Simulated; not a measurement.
## Run report: Pb₂S, single-point calculation

The run: single-point calculation of Pb₂S. Method and program: RKS LC-wPBE with omega 0.15 1/bohr/def2-TZVP.

The geometry comes from this level: PBE-D4/def2-TZVP.

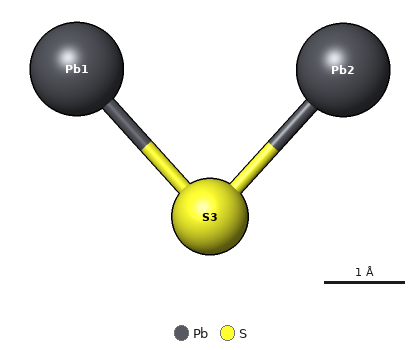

Fig. 1: The structure as given in the input (ball-and-stick view, seen on its broad side; atoms are numbered from 1 in the order of the input). Sticks mark near contacts. Bond lengths as drawn: Pb–S 2.52 Å.

**Input file**
```yaml
crystal:
  periodic: [false, false, false]
  atoms:
    - {symbol: Pb, position_ang: [1.300740, -0.716878, 1.019535]}
    - {symbol: Pb, position_ang: [-0.573292, 1.612604, -0.562164]}
    - {symbol: S, position_ang: [-0.727448, -0.895726, -0.457381]}
basis:
  gaussian: {orbitals: def2-TZVP, initial_orbitals: start.molden}
hamiltonian: {xc: {name: LC-wPBE, parameters: {omega: 0.15/bohr}}}
scf: {omitted_lower_state_checks: [starts]}
output: {orbitals: {seedname: orbitals}}
```

Run on 4 threads of Arm Neoverse V1, 23 GiB of memory available, shared host.

Command:
```bash
dft run in.yaml --threads 4 --pin off --events-out ev --progress --plain --max-ram 3916MiB
```

**Log**
```
Functional definition: LC-wPBE
  name "LC-wPBE"
  cite "Vydrov & Scuseria, J. Chem. Phys. 125, 234109 (2006) doi:10.1063/1.2409292"
  cite "Heyd & Scuseria, J. Chem. Phys. 120, 7274 (2004) doi:10.1063/1.1668634"
  cite "Ernzerhof & Perdew, J. Chem. Phys. 109, 3313 (1998) doi:10.1063/1.476928"
  cite "Perdew, Burke & Ernzerhof, Phys. Rev. Lett. 77, 3865 (1996) doi:10.1103/PhysRevLett.77.3865"
  parent pbe
  parameter omega = 0.4/bohr
  exchange = pbe_x_sr(omega) + exact_x_lr(omega)
  correlation = pbe_c
  with omega = 0.15/bohr from the input
these checks for a lower state are left out or cut short: starts
1025 factors; their error is unknown
105 factors; integrals over basis functions are off by at most 4.1e-6 eV
mean field evaluation 1: about -21332.6210 eV, gradient 9.7e0 eV
mean field evaluation 2: about -21332.6815 eV, gradient 7.7e-2 eV
mean field evaluation 4: about -21332.6746 eV, gradient 1.7e-4 eV
mean field evaluation 8: about -21332.6746 eV, gradient 2.3e-5 eV
mean field -21332.67455022 eV, -783.9613299144 hartree, gradient 2.3e-5 eV, S^2 0.000000; 0 other end points of the search recorded, 0 dependent functions left out
reference -21332.67455025 eV, -783.9613299156 hartree; 30, 30 occupied and 107, 107 virtual orbitals, 1025 factors
Total energy: -21332.67455025 eV, -783.9613299156 hartree
Checks for a lower state left out: starts
```

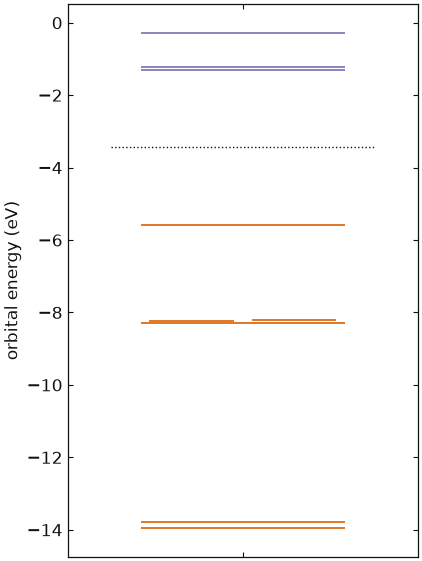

Fig. 2: Orbital energies near the frontier; the dotted line parts filled from empty levels, and levels within 0.02 eV of each other stand side by side. Highest filled −5.58 eV, lowest empty −1.29 eV, 4.29 eV apart.

**Results in brief**

```tsv
quantity	value
outcome	converged
total energy	−21332.6746 eV
SCF solution under orbital rotations	stable
HOMO	−5.58 eV
LUMO	−1.29 eV
wall time	1.6 s (CPU time 5.5 s)
peak memory	0.19 GiB
```
